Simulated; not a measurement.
## Electron–phonon scattering in Zr2Fe (I4/mcm)

Wanted: the electron–phonon coupling λ, α²F(ω) and the phonon-limited resistivity of Zr2Fe (I4/mcm), on meshes from cheap to dear.

Calculated with an electronic-structure code; DFT PBEsol, scalar-relativistic, plane waves, PAW; PAW set soft_1.

## Step 1: The starting structure

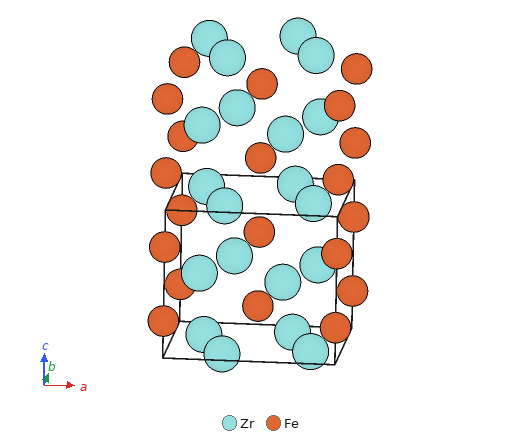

Start, viewed slightly off an axis; zirconium light teal, iron orange. 1×1×2 cells are drawn. This picture shows the conventional cell, with its axes. Some periodic images of atoms are drawn too.

## Step 2: Relaxing cell and atoms

Lattice constant and positions set the bands and the force constants, so the cell is relaxed first.

input.yaml reads:

```yaml
crystal:
  lattice:
    - [-3.1925, 3.1925, 2.798]
    - [3.1925, -3.1925, 2.798]
    - [3.1925, 3.1925, -2.798]
  atoms:
    - { symbol: Zr, position: [0.6728, 0.1728, 0.8456] }
    - { symbol: Zr, position: [0.1728, 0.3272, 0.5] }
    - { symbol: Zr, position: [0.3272, 0.8272, 0.1544] }
    - { symbol: Zr, position: [0.8272, 0.6728, 0.5] }
    - { symbol: Fe, position: [0.25, 0.25, 0.0] }
    - { symbol: Fe, position: [0.75, 0.75, 0.0] }
kpoints:
  mp_grid: { grid: [6, 6, 6] }
hamiltonian:
  xc: pbesol
  pseudopotentials: { kind: paw, paw: { folder: soft_1 }, xc_functional: pbe }
scf:
  occupations: { method: gaussian, width: 0.1 }
output:
  forces: true
  stress: true
  eigenvalues: true
relax:
  adjacent_minimum: "off"
  f_tol: 0.005
  max_steps: 80
  cell: { stress_tol: 0.05 }
```

Command:

```sh
$ dft run input.yaml --threads 8 --pin off --max-ram 20480MiB --backend cpu --events-out ev --progress --plain --runs-dir out
```

Numbers of over 12 decimals in the logs are rounded to 6 here.

Output:

```text
Engine: dft, aarch64-unknown-linux-gnu
Pseudopotentials: kind: paw
Pseudopotential: Zr, paw, valence charge 12, recommended cutoff 420 eV (normal), soft_1/Zr.paw
Pseudopotential: Fe, paw, valence charge 16, recommended cutoff 420 eV (normal), soft_1/Fe.paw
Functional definition: PBEsol
  exchange = pbesol_x
  correlation = pbesol_c
Crystal: 6 atoms, lattice volume = 114.069 Å³
Basis set: ecut = 420 eV, 2217 PW (Γ), exchange–correlation on 72×72×72 points (8 copies of the dense FFT grid, shifted against one another)
Bands: 48, of which v1, the nominal top of the filled ones, is band 40 counted from 1 (39 counted from 0)
Symmetry: 16 space group operations
Space group: I4/mcm (ITA 140), of the structure as read, at distance tolerance 4.8e-5 Å
k-points: 30 of 216
Non-local potential: Zr, projectors of the file, l = 0: 3, l = 1: 2, l = 2: 2, l = 3: 1
Non-local potential: Fe, projectors of the file, l = 0: 3, l = 1: 2, l = 2: 3, l = 3: 1
PAW form: soft (Blöchl's): semilocal exchange-correlation on the pseudo side does not see the compensation charge
PAW frozen core: Zr, regenerated for the run's functional, and the local potential with it (the file was generated under x = pbe(κ = 0.804, μ = 0.219515), c = pbe(β = 0.066725))
PAW frozen core: Fe, regenerated for the run's functional, and the local potential with it (the file was generated under x = pbe(κ = 0.804, μ = 0.219515), c = pbe(β = 0.066725))
PAW one-centre angular grid: Zr, 590 points (default); XC on 64 Gauss nodes
PAW one-centre angular grid: Fe, 590 points (default); XC on 64 Gauss nodes
Initial density: superposition of atomic densities (chi_scale 0.1, normalization cell, long waves kept (reshape's long-wave potential 0.00 eV rms))
Initial wavefunctions: pseudopotential atomic-orbital guess
Functional: x = pbesol(κ = 0.804, μ = 0.123457), c = pbesol(β = 0.046)
SCF iter   1: F=—  HF=-25415.339130 eV  |F-HF|=—  |Δ(HF+E_count)|=         —  Δρ=1.69e-1  dr2=3.04e1  ethr=3.10e-3  ⟨swp⟩=5.0  Hψ=4802  notcnv=0
preconditioner: auto → Kerker (q_TF=auto, 2.572 Å⁻¹)  [metal: Δε(μ)=0.025 eV  Ē_g=2.963 eV  σ=0.100 eV  W_gap=0.14  n_scr=34 (ndim 8)  ℏωp=19.7 eV  f_vac=0.000  D(μ)=6.82/eV (n_scr^D=70)]
SCF iter   2: F=—  HF=-25413.508016 eV  |F-HF|=—  |Δ(HF+E_count)|=    1.83e0  Δρ=6.50e-2  dr2=4.24e0  ethr=3.10e-3  ⟨swp⟩=2.1  Hψ=2295  notcnv=0  defer=38
SCF iter   3: F=—  HF=-25413.151830 eV  |F-HF|=—  |Δ(HF+E_count)|=   3.56e-1  Δρ=8.31e-3  dr2=1.05e-1  ethr=3.10e-3  ⟨swp⟩=2.1  Hψ=1985  notcnv=0  defer=38
SCF iter   4: F=—  HF=-25413.151958 eV  |F-HF|=—  |Δ(HF+E_count)|=   1.29e-4  Δρ=2.12e-3  dr2=1.10e-2  ethr=1.32e-4  ⟨swp⟩=2.0  Hψ=1854  notcnv=0  defer=37
SCF iter   5: F=—  HF=-25413.151088 eV  |F-HF|=—  |Δ(HF+E_count)|=   8.71e-4  Δρ=6.69e-4  dr2=3.36e-4  ethr=1.38e-5  ⟨swp⟩=2.0  Hψ=1865  notcnv=0  defer=37
SCF iter   6: F=—  HF=-25413.150986 eV  |F-HF|=—  |Δ(HF+E_count)|=   1.01e-4  Δρ=4.18e-4  dr2=1.75e-4  ethr=4.20e-7  ⟨swp⟩=2.0  Hψ=2613  notcnv=0  defer=37
SCF iter   7: F=—  HF=-25413.150976 eV  |F-HF|=—  |Δ(HF+E_count)|=   1.04e-5  Δρ=7.28e-5  dr2=3.35e-6  ethr=2.18e-7  ⟨swp⟩=1.2  Hψ=1410  notcnv=0  defer=37
SCF iter   8: F=—  HF=-25413.150977 eV  |F-HF|=—  |Δ(HF+E_count)|=   1.06e-6  Δρ=2.40e-5  dr2=6.48e-7  ethr=4.19e-9  ⟨swp⟩=2.0  Hψ=1905  notcnv=0  defer=37
SCF iter   9: F=-25413.150977 eV  HF=-25413.150977 eV  |F-HF|=5.03e-9  |Δ(HF+E_count)|=   3.44e-8  Δρ=3.18e-6  dr2=1.02e-8  ethr=1.25e-10  ⟨swp⟩=8.6  Hψ=5916  notcnv=0
SCF 1 converged in 9 iterations: F = -25413.150977 eV  dr2 = 1.02e-8
  greatest PAW one-centre occupation: 1.000 electrons in one spin orbital (limit 2), on the Fe atom at site 5 (counted from 0), in its partial waves of l = 0
relax step   1: F+E_penalty+E_count = -25413.15097699 eV  Δ(F+E_penalty+E_count) = +0.000e0 eV  max|allowed force component| = 3.573e-1 eV/Å  Δτ_max = 0.0000 Å  P = -7.903 GPa  Ω = 114.069 Å³  (9 SCF iters, dr2 threshold 1.00e-7 eV, accepted)
Crystal: 6 atoms, lattice volume = 101.223 Å³
Basis set: ecut = 420 eV, 1993 PW (Γ), exchange–correlation on 72×72×72 points (8 copies of the dense FFT grid, shifted against one another)
Initial density: handed on by an earlier stage of this run
Initial wavefunctions: those handed on with the density
iter 1 solved again at ethr=4.80e-4 eV; its pass at ethr=3.10e-3 eV (dr2=3.84e-1 eV) is discarded
SCF iter   1: F=—  HF=-25413.166148 eV  |F-HF|=—  |Δ(HF+E_count)|=         —  Δρ=1.31e-2  dr2=3.77e-1  ethr=4.80e-4  ⟨swp⟩=1.0  Hψ=7588  notcnv=0
preconditioner: auto → Kerker (q_TF=auto, 2.623 Å⁻¹)  [metal: Δε(μ)=0.048 eV  Ē_g=13.625 eV  σ=0.100 eV  W_gap=0.27  n_scr=34 (ndim 8)  ℏωp=27.6 eV  f_vac=0.000  D(μ)=5.06/eV (n_scr^D=46)]
SCF iter   2: F=—  HF=-25413.123570 eV  |F-HF|=—  |Δ(HF+E_count)|=   4.26e-2  Δρ=8.80e-3  dr2=1.96e-1  ethr=4.72e-4  ⟨swp⟩=1.2  Hψ=1448  notcnv=0
SCF iter   3: F=—  HF=-25413.088461 eV  |F-HF|=—  |Δ(HF+E_count)|=   3.51e-2  Δρ=1.29e-3  dr2=1.27e-3  ethr=2.45e-4  ⟨swp⟩=2.1  Hψ=2043  notcnv=0
SCF iter   4: F=—  HF=-25413.088715 eV  |F-HF|=—  |Δ(HF+E_count)|=   2.54e-4  Δρ=5.87e-4  dr2=4.21e-4  ethr=1.59e-6  ⟨swp⟩=2.1  Hψ=2364  notcnv=0
SCF iter   5: F=—  HF=-25413.088634 eV  |F-HF|=—  |Δ(HF+E_count)|=   8.17e-5  Δρ=2.73e-4  dr2=7.64e-5  ethr=5.26e-7  ⟨swp⟩=2.0  Hψ=1865  notcnv=0
SCF iter   6: F=—  HF=-25413.088633 eV  |F-HF|=—  |Δ(HF+E_count)|=   4.99e-7  Δρ=9.25e-5  dr2=9.14e-6  ethr=9.55e-8  ⟨swp⟩=2.0  Hψ=1806  notcnv=0
SCF iter   7: F=-25413.088633 eV  HF=-25413.088633 eV  |F-HF|=3.00e-7  |Δ(HF+E_count)|=   3.47e-7  Δρ=2.02e-5  dr2=3.79e-7  ethr=7.50e-10  ⟨swp⟩=4.0  Hψ=5860  notcnv=0
the search or the solves at the SCF's close seem to have found levels that the self-consistency loop had missed (the run counts 1). By its estimate they hold under 1e-12 electrons; where the run keeps them, the occupations were computed again with them
SCF 2 converged in 7 iterations: F = -25413.088633 eV  dr2 = 3.79e-7
relax step   2: F+E_penalty+E_count = -25413.08863266 eV  Δ(F+E_penalty+E_count) = +6.234e-2 eV  max|allowed force component| = 5.890e-1 eV/Å  Δτ_max = 0.1194 Å  P = +11.188 GPa  Ω = 101.223 Å³  energy of the carried Pulay correction = +2.542e-3 eV  (7 SCF iters, dr2 threshold 6.00e-7 eV, rejected (line search))
Crystal: 6 atoms, lattice volume = 108.610 Å³
Basis set: ecut = 420 eV, 2113 PW (Γ), exchange–correlation on 72×72×72 points (8 copies of the dense FFT grid, shifted against one another)
iter 1 solved again at ethr=4.15e-4 eV; its pass at ethr=3.10e-3 eV (dr2=3.32e-1 eV) is discarded
SCF iter   1: F=—  HF=-25413.434463 eV  |F-HF|=—  |Δ(HF+E_count)|=         —  Δρ=1.11e-2  dr2=3.30e-1  ethr=4.15e-4  ⟨swp⟩=1.0  Hψ=6753  notcnv=0
preconditioner: auto → Kerker (q_TF=auto, 2.593 Å⁻¹)  [metal: Δε(μ)=0.024 eV  Ē_g=2.932 eV  σ=0.100 eV  W_gap=0.13  n_scr=34 (ndim 8)  ℏωp=20.2 eV  f_vac=0.000  D(μ)=6.29/eV (n_scr^D=70)]
SCF iter   2: F=—  HF=-25413.408507 eV  |F-HF|=—  |Δ(HF+E_count)|=   2.60e-2  Δρ=6.99e-3  dr2=1.39e-1  ethr=4.12e-4  ⟨swp⟩=1.0  Hψ=1440  notcnv=0
SCF iter   3: F=—  HF=-25413.390028 eV  |F-HF|=—  |Δ(HF+E_count)|=   1.85e-2  Δρ=6.58e-4  dr2=4.24e-4  ethr=1.74e-4  ⟨swp⟩=2.2  Hψ=1702  notcnv=0
SCF iter   4: F=—  HF=-25413.390248 eV  |F-HF|=—  |Δ(HF+E_count)|=   2.20e-4  Δρ=4.33e-4  dr2=2.19e-4  ethr=5.30e-7  ⟨swp⟩=2.1  Hψ=2654  notcnv=0
SCF iter   5: F=—  HF=-25413.390234 eV  |F-HF|=—  |Δ(HF+E_count)|=   1.46e-5  Δρ=2.66e-4  dr2=8.35e-5  ethr=2.74e-7  ⟨swp⟩=2.0  Hψ=1708  notcnv=0
SCF iter   6: F=—  HF=-25413.390231 eV  |F-HF|=—  |Δ(HF+E_count)|=   2.95e-6  Δρ=9.03e-5  dr2=1.32e-5  ethr=1.04e-7  ⟨swp⟩=1.0  Hψ=1441  notcnv=0
SCF iter   7: F=—  HF=-25413.390234 eV  |F-HF|=—  |Δ(HF+E_count)|=   3.25e-6  Δρ=1.67e-5  dr2=2.80e-7  ethr=1.65e-8  ⟨swp⟩=1.2  Hψ=1445  notcnv=0
SCF iter   8: F=—  HF=-25413.390232 eV  |F-HF|=—  |Δ(HF+E_count)|=   2.39e-6  Δρ=2.38e-6  dr2=8.08e-9  ethr=3.50e-10  ⟨swp⟩=2.0  Hψ=2290  notcnv=0
SCF iter   9: F=—  HF=-25413.390232 eV  |F-HF|=—  |Δ(HF+E_count)|=   1.23e-9  Δρ=5.22e-7  dr2=1.99e-10  ethr=1.01e-11  ⟨swp⟩=2.2  Hψ=2244  notcnv=0
SCF iter  10: F=-25413.390232 eV  HF=-25413.390232 eV  |F-HF|=3.64e-11  |Δ(HF+E_count)|=  5.09e-11  Δρ=2.08e-7  dr2=4.13e-11  ethr=1.00e-12  ⟨swp⟩=4.3  Hψ=5292  notcnv=0
SCF 3 converged in 10 iterations: F = -25413.390232 eV  dr2 = 4.13e-11
relax step   3: F+E_penalty+E_count = -25413.39023153 eV  Δ(F+E_penalty+E_count) = -2.393e-1 eV  max|allowed force component| = 1.505e-1 eV/Å  Δτ_max = 0.0323 Å  P = -1.470 GPa  Ω = 108.610 Å³  energy of the carried Pulay correction = +1.044e-3 eV  (10 SCF iters, accepted)
[...]
relax step   4: F+E_penalty+E_count = -25413.39045268 eV  Δ(F+E_penalty+E_count) = -2.212e-4 eV  max|allowed force component| = 2.018e-1 eV/Å  Δτ_max = 0.0595 Å  P = -0.144 GPa  Ω = 108.415 Å³  energy of the carried Pulay correction = +1.083e-3 eV  (8 SCF iters, dr2 threshold 6.00e-7 eV, accepted)
[...]
relax step   5: F+E_penalty+E_count = -25413.40959664 eV  Δ(F+E_penalty+E_count) = -1.914e-2 eV  max|allowed force component| = 8.507e-3 eV/Å  Δτ_max = 0.0354 Å  P = +0.009 GPa  Ω = 107.795 Å³  energy of the carried Pulay correction = +1.205e-3 eV  (6 SCF iters, dr2 threshold 6.00e-7 eV, accepted)
[...]
relax step   6: F+E_penalty+E_count = -25413.40962361 eV  Δ(F+E_penalty+E_count) = -2.697e-5 eV  max|allowed force component| = 8.450e-5 eV/Å  Δτ_max = 0.0013 Å  P = +0.001 GPa  Ω = 107.817 Å³  energy of the carried Pulay correction = +1.200e-3 eV  (6 SCF iters, dr2 threshold 4.52e-9 eV, accepted)
Initial wavefunctions: pseudopotential atomic-orbital guess (no wavefunctions were taken with the density)
iter 1 solved again at ethr=6.98e-7 eV; its pass at ethr=3.10e-3 eV (dr2=5.58e-4 eV) is discarded
SCF iter   1: F=—  HF=-25413.408419 eV  |F-HF|=—  |Δ(HF+E_count)|=         —  Δρ=7.33e-5  dr2=1.24e-6  ethr=6.98e-7  ⟨swp⟩=3.0  Hψ=8084  notcnv=0
eigensolver tolerance schedule: the retry pair's looser diagonalisation over-reported the residual by 450.91 of it (diagonalisation noise at 0.11 of the residual, at the tolerance the schedule requests for it); recorded, not acted on — ethr = c·dr2/N_el stays at c = 1.0e-1
SCF iter   2: F=—  HF=-25413.408416 eV  |F-HF|=—  |Δ(HF+E_count)|=   3.16e-6  Δρ=5.74e-5  dr2=1.91e-6  ethr=1.54e-9  ⟨swp⟩=2.0  Hψ=2637  notcnv=0
SCF iter   3: F=—  HF=-25413.408416 eV  |F-HF|=—  |Δ(HF+E_count)|=   2.62e-7  Δρ=1.14e-5  dr2=1.51e-7  ethr=1.54e-9  ⟨swp⟩=2.0  Hψ=1764  notcnv=0
SCF iter   4: F=—  HF=-25413.408416 eV  |F-HF|=—  |Δ(HF+E_count)|=   1.85e-8  Δρ=5.40e-6  dr2=4.12e-8  ethr=1.89e-10  ⟨swp⟩=1.8  Hψ=1521  notcnv=0
SCF iter   5: F=—  HF=-25413.408416 eV  |F-HF|=—  |Δ(HF+E_count)|=   3.35e-9  Δρ=1.57e-6  dr2=4.08e-9  ethr=5.16e-11  ⟨swp⟩=1.0  Hψ=1440  notcnv=0
SCF iter   6: F=-25413.408416 eV  HF=-25413.408416 eV  |F-HF|=3.27e-11  |Δ(HF+E_count)|=  4.73e-11  Δρ=2.04e-7  dr2=1.41e-11  ethr=1.00e-12  ⟨swp⟩=3.9  Hψ=5607  notcnv=0
SCF 7 converged in 6 iterations: F = -25413.408416 eV  dr2 = 1.41e-11
relax step   7: F+E_penalty+E_count = -25413.40841560 eV  Δ(F+E_penalty+E_count) = +1.208e-3 eV  max|allowed force component| = 1.468e-5 eV/Å  Δτ_max = 0.0000 Å  P = +0.006 GPa  Ω = 107.817 Å³  stress off target by 1.14e-2 GPa  SCF on the basis re-selected at this cell (its energy is not comparable with the rows above)  (6 SCF iters)
basis re-selected at this cell: Δ(F+E_penalty+E_count) = +1.208e-3 eV, ΔP = +0.005 GPa vs the last step (what re-selecting the basis moved, of the pressure what is left beyond the Pulay correction that the steps carried, after the strain that the cell walked since its last selection, with what the two solves' SCF thresholds leave and, on support functions, any second-order correction that the steps lacked; it is no m [...]
SCF converged after 6 iterations
Free energy (F): -25413.408416 eV
Harris-Foulkes:  -25413.408416 eV  (|F-HF|=3.27e-11)
Internal energy: -25413.377240 eV  (E = F + TS)
E sigma→0 (E₀):  -25413.392828 eV
Entropy (-TS):   -0.031176 eV (-5.196 meV/atom)
Fermi energy:    15.674323 eV
--- Per-component energies (eV) ---
  E_band       = -792.335993
  E_kinetic    = 1942.527364
  E_local      = -8029.457564  (includes V_loc(G=0)·N_el)
  E_nonlocal   = 886.250472
  E_hartree    = 3231.084772
  E_xc         = -838.798312
  E_vxc        = -1018.904785  (∫ρ·V_xc dr)
  E_paw        = -14342.327039  (= ΣΔE_a)
  E_vpaw       = -1034.918942  (= ΣTr[D̂ρ^β])
  E_aug_tail   = -0.002049  (compensation charges beyond the density's cutoff)
  E_ewald      = -8263.676172
  E_core_change = 1.021288  (= ΣΔE_core)
  E_smearing   = -0.031176  (= −TS)
  E_closure    = 0.000000  (closes the sum)
  Σ components = -25413.408416   (vs F -25413.408416, Δ=0.00e0)
--- Forces (eV/Å), atoms counted from 1 ---
  atom   1  Zr     0.00001468     0.00001468     0.00000000
  atom   2  Zr    -0.00001468     0.00001468    -0.00000000
  atom   3  Zr    -0.00001468    -0.00001468    -0.00000000
  atom   4  Zr     0.00001468    -0.00001468     0.00000000
  atom   5  Fe    -0.00000000    -0.00000000     0.00000000
  atom   6  Fe    -0.00000000     0.00000000     0.00000000
  max |Σ_I F_I| component: 8.33e-17 eV/Å
--- Stress (GPa, compression-positive) ---
        0.003020       0.000000      -0.000000
        0.000000       0.003020       0.000000
       -0.000000      -0.000000       0.011387
  P = ⅓ Tr σ = 0.0058 GPa (0.058 kbar)
--- Band table (eV; the first three rows and the last of 30) ---
  k-point 0: bands = [... 36 lower, 15.4129, 15.4129, 15.8657, 16.5928, 16.5928, 16.7230, 16.7822, 16.7879, ... 4 higher]
  k-point 1: bands = [... 36 lower, 15.2051, 15.6543, 15.7971, 15.9940, 16.2627, 16.3526, 16.5402, 16.6266, ... 4 higher]
  k-point 2: bands = [... 36 lower, 15.0660, 15.3066, 15.3738, 15.5995, 16.1501, 16.2264, 16.2527, 16.4646, ... 4 higher]
  k-point 29: bands = [... 36 lower, 14.3329, 14.8570, 15.0884, 15.7502, 15.7502, 16.0169, 16.0999, 17.0743, ... 4 higher]
--- Relaxed structure (6 steps of the walk, 5 accepted, 1 SCFs on fresh bases) ---
  F+E_penalty+E_count = -25413.40841560 eV   max|allowed force component| = 1.468e-5 eV/Å   (the final SCF, on the basis selected at the relaxed cell)
  cell:  # Å, volume = 107.8170 Å³
    - [-3.091662, 3.091662, 2.819963]
    - [3.091662, -3.091662, 2.819963]
    - [3.091662, 3.091662, -2.819963]
  atoms:
    - { symbol: Zr, position: [0.679201, 0.179201, 0.858402] }
    - { symbol: Zr, position: [0.179201, 0.320799, 0.500000] }
    - { symbol: Zr, position: [0.320799, 0.820799, 0.141598] }
    - { symbol: Zr, position: [0.820799, 0.679201, 0.500000] }
    - { symbol: Fe, position: [0.25, 0.25, 4.499821076094891e-19] }
    - { symbol: Fe, position: [0.750000, 0.750000, 4.499821076094891e-19] }
```

Wall time 12 s (8 threads of Arm Neoverse V1, shared host); peak memory 0.64 GiB; 86 s of CPU time.

This run has no spin polarisation, although Fe can carry a moment.

Step by step:

```tsv
step	energy less that of the first step (eV)	largest force component (eV/Å)	pressure (GPa)	volume (Å³)
1	0.0000	0.3573	-7.90	114.07
2	0.0623	0.5890	11.19	101.22
3	-0.2393	0.1505	-1.47	108.61
4	-0.2395	0.2018	-0.14	108.41
5	-0.2586	0.0085	0.01	107.79
6	-0.2586	0.0001	0.00	107.82
7*	-0.2574	0.0000	0.01	107.82
```

Relaxation steps marked * repeat the geometry before them on a plane-wave basis chosen anew for their cell, so energy and pressure can jump there. Relaxation step 2 was tried and not accepted.

The run keeps the 16 symmetry operations that it works with, so distortions that break them were not tested.

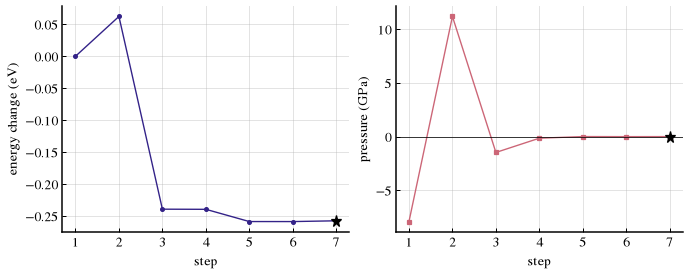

Energy and pressure along the relaxation. Stars mark steps on a basis chosen anew.

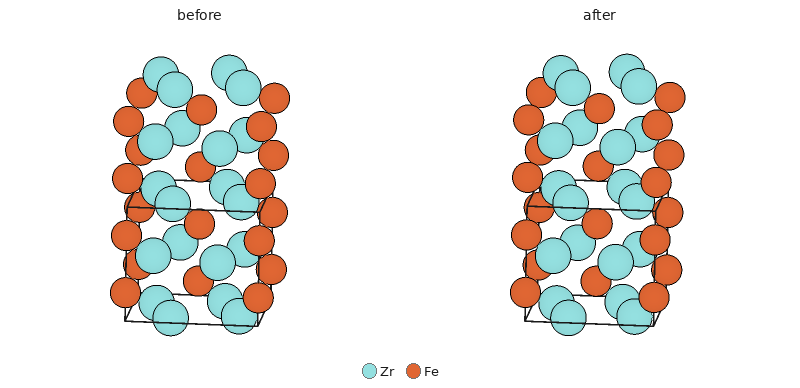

The structure before and after the relaxation, drawn at the same scale.

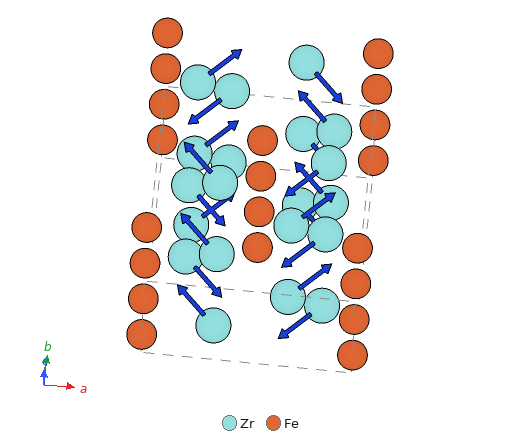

Displacements in the relaxation, exaggerated, measured against the changing cell; the longest in the cell stands for 0.06 Å. 1×1×2 conventional cells are drawn. Some periodic images of atoms are drawn too.

```tsv
conventional cell, symmetrised	before	after	change
a (Å)	6.385	6.183	-3.2 %
b (Å)	6.385	6.183	-3.2 %
c (Å)	5.596	5.640	+0.8 %
volume (Å³/atom)	19.01	17.97	-5.5 %
```

The atoms that moved most (Å, as changes of fractional coordinates times the final cell):

```tsv
atom	dx	dy	dz	length
Zr3	-0.040	-0.040	0.000	0.056
Zr2	-0.040	0.040	0.000	0.056
Zr1	0.040	0.040	0.000	0.056
Zr4	0.040	-0.040	0.000	0.056
```

Final coordinates:

```xyz
6
Lattice="-3.0917 3.0917 2.8200 3.0917 -3.0917 2.8200 3.0917 3.0917 -2.8200" Properties=species:S:1:pos:R:3 pbc="T T T"
Zr    1.1081    4.1997    0.0000
Zr    1.9836    1.1081    0.0000
Zr    1.9836   -1.1081    2.8200
Zr    1.1081    1.9836    2.8200
Fe    0.0000    0.0000    1.4100
Fe    0.0000    0.0000    4.2299
```

This step gave:

```yaml
pressure: 0.005809 GPa
volume_per_atom: 17.97 Å³/atom
metallic_on_mesh: yes
gap_on_the_k_mesh: 0 eV
```

The largest force is now 1.5e-5 eV/Å and the largest stress component 0.011 GPa.

## Step 3: Tight relaxation

No force is left; the cell is relaxed once more with another smearing and tight thresholds.

input.yaml, the sections that differ from step 2:

```yaml
crystal:
  lattice:
    - [-3.0916617848, 3.0916617848, 2.8199627216]
    - [3.0916617848, -3.0916617848, 2.8199627216]
    - [3.0916617848, 3.0916617848, -2.8199627216]
  atoms:
    - { symbol: Zr, position: [0.6792007807, 0.1792007807, 0.8584015614] }
    - { symbol: Zr, position: [0.1792007807, 0.3207992193, 0.5] }
    - { symbol: Zr, position: [0.3207992193, 0.8207992193, 0.1415984386] }
    - { symbol: Zr, position: [0.8207992193, 0.6792007807, 0.5] }
    - { symbol: Fe, position: [0.25, 0.25, 0.0] }
    - { symbol: Fe, position: [0.75, 0.75, 0.0] }
scf:
  occupations: { method: methfessel_paxton, width: 0.2 }
relax:
  adjacent_minimum: "off"
  f_tol: 0.001
  max_steps: 60
  cell: { stress_tol: 0.01 }
# kpoints, hamiltonian, output: as in step 2
```

Output:

```text
[the first part of the log is left out]
  E_closure    = -0.000000  (closes the sum)
  Σ components = -25413.391945   (vs F -25413.391945, Δ=0.00e0)
[...]
--- Stress (GPa, compression-positive) ---
       -0.001311      -0.000000       0.000000
       -0.000000      -0.001311       0.000000
        0.000000       0.000000       0.002294
  P = ⅓ Tr σ = -0.0001 GPa (-0.001 kbar)
--- Band table (eV; the first three rows and the last of 30) ---
[...]
--- Relaxed structure (5 steps of the walk, 4 accepted, 1 SCFs on fresh bases) ---
[...]
cell:  # Å, volume = 107.8147 Å³
    - [-3.090459, 3.090459, 2.822096]
    - [3.090459, -3.090459, 2.822096]
    - [3.090459, 3.090459, -2.822096]
  atoms:
    - { symbol: Zr, position: [0.679391, 0.179391, 0.858781] }
    - { symbol: Zr, position: [0.179391, 0.320609, 0.5] }
    - { symbol: Zr, position: [0.320609, 0.820609, 0.141219] }
    - { symbol: Zr, position: [0.820609, 0.679391, 0.5] }
    - { symbol: Fe, position: [0.25, 0.25, 0] }
    - { symbol: Fe, position: [0.750000, 0.750000, 0] }
```

Elapsed: 8.7 s, on 8 threads; peak memory 0.61 GiB; 63 s of CPU time.

Little changed from the start: no atom moved by 0.005 Å and no cell edge by 0.1 %.

Numbers from this step:

```
pressure : -1.09e-4 GPa
```

The largest force is now 5.1e-6 eV/Å and the largest stress component 0.0023 GPa, small enough for phonons.

(Part 1 of 3 ends here.)

[Logs are printed without paths, hosts, clocks, repeated set-up lines and the standing remarks that a program may print on its own settings, such as how far it seeks lower states.]

[Hosts, paths, dates, database ids (printed as entryN), source tags and the programs' standing remarks are cut or masked in the printed files.]
